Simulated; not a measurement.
# Relaxation around F on the O site in MgO

F on the O site in MgO, a crystal with space group Fm3̄m: neutral, in a supercell of 54 atoms whose total spin moment was set to 1 μB. The atoms were relaxed with r²SCAN.

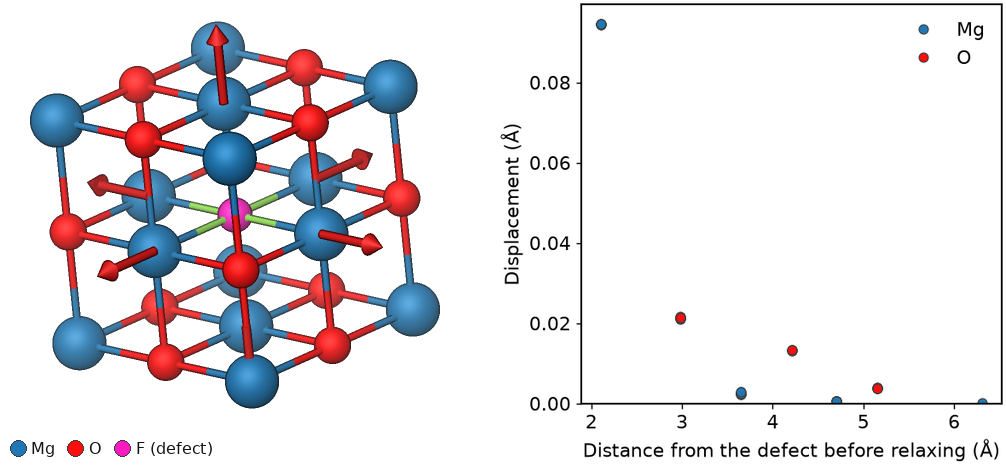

Left: the surroundings of the defect before relaxing, with arrows 16 times as long as the displacements. Right: how far each other atom moves.

The nearest neighbours of the F atom are six Mg. Their distance from it grows from 2.10 to 2.20 Å on average. The largest displacement of another atom is 0.09 Å; beyond 4.5 Å, half the shortest distance between a defect and its periodic image, no atom moves by more than 0.01 Å.

Run time: 2.3 min on 4 threads of Arm Neoverse V1, shared host (relaxation of atoms, r2SCAN, spin-polarised, Mg27O26F, 54 atoms, k-mesh 1×1×1, cutoff 500 eV).
